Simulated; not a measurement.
**BH4O (doublet): one geometry, many settings at distance B1–H4 along a hydrogen transfer = 1.564 Å**

Aim: run BH4O (doublet) at one geometry under a spread of methods and options, and see what each costs and gives.

Method: the settings change from run to run; program: unnamed code, Gaussian basis.

11 further runs of the same task are left out: 4 for a mislabelled method, 6 that didn't finish, 1 set aside as unsound or not needed.

### Step 1. What is computed

The geometry derives from fragments relaxed apart (PBE0/def2-TZVP) and kept rigid, so it is no stationary point. A hydrogen atom is moved between rigid fragments.

6 atoms, charge 0, spin multiplicity 2.

Atoms are counted from 1 here; the program's logs count them from 0.

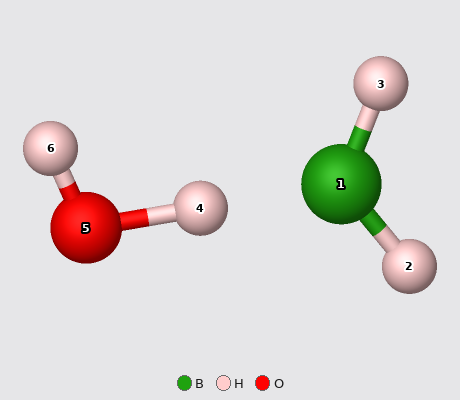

The structure; boron green, hydrogen pink, oxygen red; atoms are numbered from 1 in the order of the file.

### Step 2. CCSD(T) on ROHF/def2-SVP

The input, in.yaml:

```yaml
crystal:
  periodic: [false, false, false]
  atoms:
    - {symbol: B, position_ang: [-1.581994, 0.030718, 0.000000]}
    - {symbol: H, position_ang: [-2.178727, 1.064290, 0.000000]}
    - {symbol: H, position_ang: [-2.178728, -1.002853, 0.000000]}
    - {symbol: H, position_ang: [-0.017994, 0.030718, 0.000000]}
    - {symbol: O, position_ang: [1.250006, 0.030718, 0.000000]}
    - {symbol: H, position_ang: [1.501865, -0.909232, 0.000000]}
basis:
  gaussian: {orbitals: def2-SVP, fitting: {mean_field: def2-universal-jkfit}}
magnetization: {spin_polarized: false, initial_magnetization: 1}
correlation: {method: ccsd_t, electrons: outside_noble_gas}
```

Command:

```bash
$ dft run in.yaml --threads 1 --pin off --events-out ev --progress --plain --max-ram 2393MiB
```

The log of the run:

```text
Functional definition: HF
  name "HF"
  cite "Fock, Z. Phys. 61, 126 (1930) doi:10.1007/BF01340294"
  parent pbe
  exchange = exact_x
  correlation = 0
224 factors; integrals over basis functions are off by at most 2.6e-1 eV
mean field evaluation 1: about -2762.4210 eV, gradient 3.3e1 eV
mean field evaluation 2: about -2763.4932 eV, gradient 3.1e1 eV
mean field evaluation 4: about -2765.5621 eV, gradient 5.8e-1 eV
mean field evaluation 8: about -2762.4225 eV, gradient 3.3e1 eV
mean field evaluation 16: about -2764.3007 eV, gradient 3.1e-5 eV
mean field evaluation 32: about -2764.2841 eV, gradient 1.7e0 eV
mean field evaluation 64: about -2759.6043 eV, gradient 1.8e1 eV
mean field evaluation 96: about -2760.5855 eV, gradient 1.7e0 eV
mean field evaluation 128: about -2755.9446 eV, gradient 2.4e-2 eV
mean field -2765.56372375 eV, -101.6325922812 hartree, gradient 7.5e-7 eV, S^2 0.750000; 5 other end points of the search recorded, 0 dependent functions left out
mean field evaluation 160: about -2765.8155 eV, gradient 3.0e0 eV
determinant -2765.56372375 eV, -101.6325922812 hartree, with singles and doubles -2774.31223320 eV, -101.9540940738 hartree
determinant -2764.30067382 eV, -101.5861760525 hartree, with singles and doubles -2772.31000259 eV, -101.8805134560 hartree
determinant -2763.09952862 eV, -101.5420347805 hartree, with singles and doubles -2772.11140635 eV, -101.8732151788 hartree
2 core orbitals not correlated: weight in the atoms' cores, before any rotation towards them, 1.000 or more for the frozen orbitals, at most 0.000 for the correlated occupied ones
reference -2765.56372375 eV, -101.6325922812 hartree; 7, 6 occupied and 39, 40 virtual orbitals, 224 factors
second order -7.87298187 eV of doubles, -0.16423755 eV of singles
cycle   1  -8.74854986 eV  change   -4.0e-5 eV  update   1.7e-3
cycle   2  -8.74854966 eV  change    2.0e-7 eV  update   1.1e-3
cycle   3  -8.74819524 eV  change    3.5e-4 eV  update   7.9e-4
cycle   4  -8.74836673 eV  change   -1.7e-4 eV  update   2.0e-4
cycle   5  -8.74874631 eV  change   -3.8e-4 eV  update   8.4e-5
cycle   6  -8.74881042 eV  change   -6.4e-5 eV  update   2.4e-5
cycle   7  -8.74882910 eV  change   -1.9e-5 eV  update   2.0e-5
cycle   8  -8.74881203 eV  change    1.7e-5 eV  update   9.0e-6
cycle   9  -8.74880540 eV  change    6.6e-6 eV  update   3.2e-6
perturbative correction -0.18036192 eV, -0.0066281784 hartree
Total energy: -2774.49289107 eV, -101.9607331280 hartree
```

Run time: 4.9 s. Hardware: 1 thread of Arm Neoverse N1, shared host.

From the report: correlation -8.9292 eV; T1 0.021; largest double amplitude 0.06.

### Step 3. MP2 on ROHF/6-31G

in.yaml, as its differences from that of step 2:

```diff
@@ -10,4 +10,4 @@
 basis:
-  gaussian: {orbitals: def2-SVP, fitting: {mean_field: def2-universal-jkfit}}
+  gaussian: {orbitals: 6-31G}
 magnetization: {spin_polarized: false, initial_magnetization: 1}
-correlation: {method: ccsd_t, electrons: outside_noble_gas}
+correlation: {method: mp2, electrons: outside_noble_gas}
```

Same command.

The log of the run:

```text
Functional definition: HF
  name "HF"
  cite "Fock, Z. Phys. 61, 126 (1930) doi:10.1007/BF01340294"
  parent pbe
  exchange = exact_x
  correlation = 0
329 factors; integrals over basis functions are off by at most 3.1e-4 eV
mean field evaluation 1: about -2763.5666 eV, gradient 3.3e1 eV
mean field evaluation 2: about -2763.5638 eV, gradient 3.3e1 eV
mean field evaluation 4: about -2766.6617 eV, gradient 2.1e0 eV
mean field evaluation 8: about -2766.7018 eV, gradient 3.0e-2 eV
mean field evaluation 16: about -2765.5192 eV, gradient 3.7e-2 eV
mean field evaluation 32: about -2766.6279 eV, gradient 1.1e0 eV
mean field -2766.70188867 eV, -101.6744190708 hartree, gradient 8.2e-6 eV, S^2 0.750000; 6 other end points of the search recorded, 0 dependent functions left out
mean field evaluation 64: about -2765.5329 eV, gradient 1.6e0 eV
2 core orbitals not correlated: weight in the atoms' cores, before any rotation towards them, 1.000 or more for the frozen orbitals, at most 0.000 for the correlated occupied ones
reference -2766.70188867 eV, -101.6744190708 hartree; 7, 6 occupied and 17, 18 virtual orbitals, 329 factors
second order -5.05251268 eV of doubles, -0.16938279 eV of singles
Total energy: -2771.92378414 eV, -101.8663201897 hartree
```

It took 0.69 s on 1 thread of Arm Neoverse N1, shared host.

### Step 4. CCSD on ROHF/6-31G*

in.yaml, as its differences from that of step 3:

```diff
@@ -10,4 +10,5 @@
 basis:
-  gaussian: {orbitals: 6-31G}
+  gaussian: {orbitals: "6-31G*", fitting: {mean_field: def2-universal-jkfit}}
 magnetization: {spin_polarized: false, initial_magnetization: 1}
-correlation: {method: mp2, electrons: outside_noble_gas}
+correlation: {method: ccsd, electrons: outside_noble_gas}
+output: {forces: true}
```

The command is unchanged.

The log of the run:

```text
Functional definition: HF
  name "HF"
  cite "Fock, Z. Phys. 61, 126 (1930) doi:10.1007/BF01340294"
  parent pbe
  exchange = exact_x
  correlation = 0
224 factors; integrals over basis functions are off by at most 5.0e-2 eV
mean field evaluation 1: about -2764.3755 eV, gradient 3.3e1 eV
mean field evaluation 2: about -2765.5195 eV, gradient 3.1e1 eV
mean field evaluation 4: about -2767.5269 eV, gradient 6.7e-1 eV
mean field evaluation 8: about -2767.5295 eV, gradient 1.3e-6 eV
mean field evaluation 16: about -2766.2709 eV, gradient 4.8e-2 eV
mean field evaluation 32: about -2765.8531 eV, gradient 1.5e1 eV
mean field evaluation 64: about -2761.5875 eV, gradient 1.8e1 eV
mean field evaluation 96: about -2762.4473 eV, gradient 2.2e0 eV
mean field -2767.52950364 eV, -101.7048333598 hartree, gradient 1.3e-6 eV, S^2 0.750000; 5 other end points of the search recorded, 0 dependent functions left out
mean field evaluation 128: about -2764.8761 eV, gradient 3.4e0 eV
determinant -2767.52950364 eV, -101.7048333598 hartree, with singles and doubles -2775.44596548 eV, -101.9957579667 hartree
determinant -2766.27090407 eV, -101.6585806787 hartree, with singles and doubles -2773.35480716 eV, -101.9189093157 hartree
determinant -2764.97688592 eV, -101.6110263888 hartree, with singles and doubles -2773.23734695 eV, -101.9145927328 hartree
2 core orbitals not correlated: weight in the atoms' cores, before any rotation towards them, 1.000 or more for the frozen orbitals, at most 0.000 for the correlated occupied ones
reference -2767.52950364 eV, -101.7048333598 hartree; 7, 6 occupied and 29, 30 virtual orbitals, 224 factors
second order -7.12996730 eV of doubles, -0.17249404 eV of singles
cycle   1  -7.91627495 eV  change    1.9e-4 eV  update   1.2e-3
cycle   2  -7.91630830 eV  change   -3.3e-5 eV  update   7.1e-4
cycle   3  -7.91602160 eV  change    2.9e-4 eV  update   5.2e-4
cycle   4  -7.91613690 eV  change   -1.2e-4 eV  update   1.2e-4
cycle   5  -7.91633571 eV  change   -2.0e-4 eV  update   5.1e-5
cycle   6  -7.91636215 eV  change   -2.6e-5 eV  update   1.7e-5
cycle   7  -7.91636262 eV  change   -4.7e-7 eV  update   1.1e-5
cycle   8  -7.91634959 eV  change    1.3e-5 eV  update   4.3e-6
cycle   9  -7.91634579 eV  change    3.8e-6 eV  update   1.9e-6
cycle  10  -7.91634652 eV  change   -7.3e-7 eV  update   8.3e-7
cycle  11  -7.91634779 eV  change   -1.3e-6 eV  update   3.8e-7
the calculation of the forces begins
Total energy: -2775.44585142 eV, -101.9957537751 hartree
Atom 0 at    -1.581994     0.030718     0.000000 Å, force     0.099255    -0.043597    -0.000000 eV/Å
Atom 1 at    -2.178727     1.064290     0.000000 Å, force     0.325516     0.193255     0.000000 eV/Å
Atom 2 at    -2.178728    -1.002853     0.000000 Å, force     0.281839    -0.204038     0.000000 eV/Å
Atom 3 at    -0.017994     0.030718     0.000000 Å, force     1.535690    -0.198976    -0.000000 eV/Å
Atom 4 at     1.250006     0.030718     0.000000 Å, force    -1.928778     0.542825     0.000000 eV/Å
Atom 5 at     1.501865    -0.909232     0.000000 Å, force    -0.313522    -0.289468    -0.000000 eV/Å
Dipole moment:    -0.399040    -0.320401     0.000000 e Å
```

It took 4.6 s on 1 thread of Arm Neoverse N1, shared host.

From the report: correlation -7.9163 eV; T1 0.020; largest double amplitude 0.06.

### Step 5. CCSD on UHF/6-31G

in.yaml, as its differences from that of step 4:

```diff
@@ -10,5 +10,4 @@
 basis:
-  gaussian: {orbitals: "6-31G*", fitting: {mean_field: def2-universal-jkfit}}
-magnetization: {spin_polarized: false, initial_magnetization: 1}
-correlation: {method: ccsd, electrons: outside_noble_gas}
-output: {forces: true}
+  gaussian: {orbitals: 6-31G}
+magnetization: {spin_polarized: true, initial_magnetization: 1}
+correlation: {method: ccsd, electrons: valence}
```

The command is unchanged.

The log of the run:

```text
Functional definition: HF
  name "HF"
  cite "Fock, Z. Phys. 61, 126 (1930) doi:10.1007/BF01340294"
  parent pbe
  exchange = exact_x
  correlation = 0
329 factors; integrals over basis functions are off by at most 3.1e-4 eV
mean field evaluation 1: about -2763.7095 eV, gradient 2.4e1 eV
mean field evaluation 2: about -2763.7072 eV, gradient 2.4e1 eV
mean field evaluation 4: about -2766.8517 eV, gradient 2.9e0 eV
mean field evaluation 8: about -2767.0870 eV, gradient 1.6e-1 eV
mean field evaluation 16: about -2763.7108 eV, gradient 2.4e1 eV
mean field evaluation 32: about -2757.7436 eV, gradient 2.7e1 eV
mean field evaluation 64: about -2762.6497 eV, gradient 1.6e-1 eV
mean field evaluation 96: about -2762.6500 eV, gradient 1.1e-3 eV
mean field evaluation 128: about -2765.5632 eV, gradient 7.9e-4 eV
mean field evaluation 160: about -2763.2667 eV, gradient 8.2e-1 eV
mean field evaluation 192: about -2767.0716 eV, gradient 5.5e-1 eV
mean field evaluation 224: about -2765.5673 eV, gradient 6.5e-2 eV
mean field -2767.08692839 eV, -101.6885690194 hartree, gradient 2.1e-6 eV, S^2 0.806445; 9 other end points of the search recorded, 0 dependent functions left out
determinant -2767.08692839 eV, -101.6885690194 hartree, with singles and doubles -2772.45605973 eV, -101.8858809567 hartree
determinant -2765.56319266 eV, -101.6325727640 hartree, with singles and doubles -2770.38363038 eV, -101.8097205832 hartree
determinant -2764.33331620 eV, -101.5873756379 hartree, with singles and doubles -2770.29030856 eV, -101.8062910694 hartree
determinant -2764.31860590 eV, -101.5868350443 hartree, with singles and doubles -2770.30038092 eV, -101.8066612218 hartree
determinant -2762.64997443 eV, -101.5255139687 hartree, with singles and doubles -2767.37205456 eV, -101.6990472130 hartree
2 core orbitals not correlated: weight in the atoms' cores, before any rotation towards them, 1.000 or more for the frozen orbitals, at most 0.000 for the correlated occupied ones
reference -2767.08692839 eV, -101.6885690194 hartree; 7, 6 occupied and 17, 18 virtual orbitals, 329 factors
second order -4.62529279 eV of doubles, -0.00000000 eV of singles
cycle   1  -5.36927122 eV  change   -1.4e-4 eV  update   1.7e-3
cycle   2  -5.36963632 eV  change   -3.7e-4 eV  update   1.2e-3
cycle   3  -5.36977087 eV  change   -1.3e-4 eV  update   7.3e-4
cycle   4  -5.36983829 eV  change   -6.7e-5 eV  update   2.0e-4
cycle   5  -5.37018714 eV  change   -3.5e-4 eV  update   8.8e-5
cycle   6  -5.37034417 eV  change   -1.6e-4 eV  update   2.7e-5
cycle   7  -5.37034593 eV  change   -1.8e-6 eV  update   1.1e-5
cycle   8  -5.37033060 eV  change    1.5e-5 eV  update   5.2e-6
cycle   9  -5.37032743 eV  change    3.2e-6 eV  update   1.7e-6
Total energy: -2772.45725582 eV, -101.8859249123 hartree
```

Wall time 2 s (1 thread of Arm Neoverse N1, shared host).

From the report: ⟨S²⟩ of the determinant 0.806 (pure doublet: 0.75); correlation -5.3703 eV; T1 0.022; largest double amplitude 0.06.

(Part 1 of 2 ends here.)
